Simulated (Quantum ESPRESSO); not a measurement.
# TiO₂: simulated valence spectra at two photon energies

Anatase (TiO₂) (space group I4₁/amd, No. 141), with a = 3.784 Å and c = 9.515 Å. Computed with PBE in Quantum ESPRESSO (a plane-wave cutoff of 544 eV and 10 × 10 × 10 k-points). Each shell's density of states is weighted with its atomic cross section and its angular factor (unpolarised light, analyser at 60°) and broadened (Gaussian of 0.35 eV, Lorentzian of 0.05 eV).

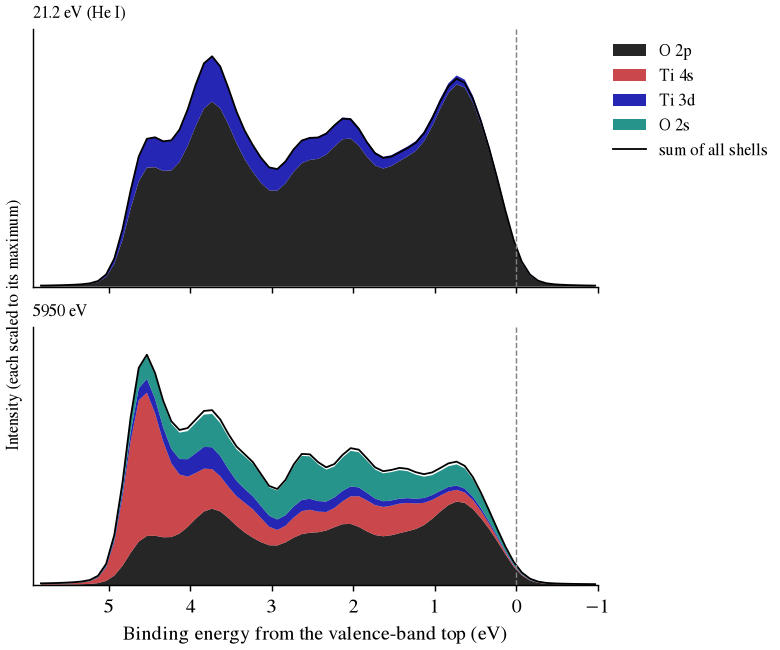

At 21.2 eV the plotted intensity is mostly O 2p (87 %) with Ti 3d (13 %). At 5950 eV the plotted intensity is a mix of O 2p (42 %), Ti 4s (28 %) and O 2s (20 %). The share of Ti 4s grows the most on going to the higher photon energy. Between 21.2 and 5950 eV the cross section per electron falls by a factor of 8.7 × 10⁶ for O 2p and of 8000 for Ti 4s. Another strong line lies outside the plot: O 2s at 16.2 eV (with 5950 eV photons).

Measured spectra hold satellites and a background too, and their peaks are shifted by self-energy effects.

Wall times in the study that this comes from, which may hold more runs than are used here (TiO2, 6 atoms, k-mesh 10×10×10, cutoff 544.2 eV), all on 4 MPI ranks of Arm Neoverse N1, shared host:

| program | run | level | wall time |
| --- | --- | --- | --- |
| Quantum ESPRESSO's pw.x | SCF | PBE, spin-polarised | 5.4 min |
| Quantum ESPRESSO's projwfc.x | projections | PBE | 11 s |

Each time is that of one step. Some steps read the files of earlier runs, which need not all be listed here.

[This study's Quantum ESPRESSO runs used version 7.5.]
